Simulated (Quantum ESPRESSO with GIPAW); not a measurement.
# Parts of the ¹³C shielding in Al₄C₃

Al₄C₃ in the trigonal space group R3̄m. GIPAW with PBEsol, as programmed for Quantum ESPRESSO, gave the shielding tensors, after the atoms had been relaxed in the given cell. The method adds up four parts: the currents of the core electrons, of the valence electrons as smooth waves, and two corrections for what these waves miss close to the nucleus, one diamagnetic and one paramagnetic.

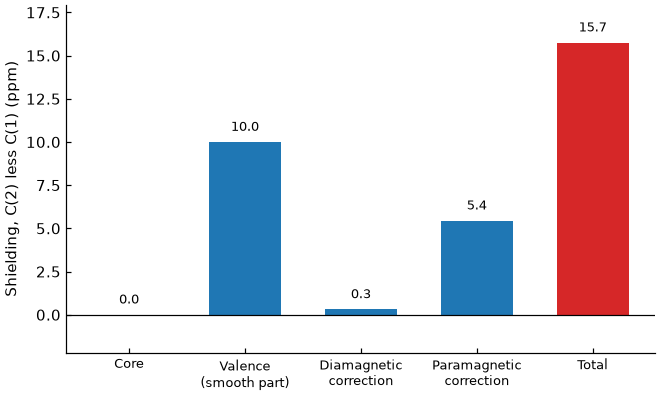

| site | neighbours | core | valence | diamagnetic corr. | paramagnetic corr. | shielding (ppm) |
| --- | --- | --- | --- | --- | --- | --- |
| C(1) | six Al at 2.16 Å | 200.0 | −23.4 | 4.3 | −78.3 | 102.6 |
| C(2) | five Al at 1.92 to 2.17 Å | 200.0 | −13.4 | 4.6 | −72.9 | 118.3 |

C(2) is shielded by 15.7 ppm more than C(1). Most of this, 10.0 ppm, comes from the smooth valence part. The core part is that of the free atom and so the same on both.

Values given without a source come from calculations.

Measured cost of this study's runs, whether or not they are used above (PBEsol, Al4C3, 7 atoms, k-mesh 10×10×10, cutoff 55 Ry), all on 4 MPI ranks of Arm Neoverse V1, shared host:

| program | run | wall time |
| --- | --- | --- |
| Quantum ESPRESSO's pw.x | SCF | 7.8 min |
| Quantum ESPRESSO's gipaw.x | NMR shieldings | 54 min |

Each time is that of one step. Some steps read the files of earlier runs, which need not all be listed here.

[This study's Quantum ESPRESSO runs used a patched development version (8.0dev).]
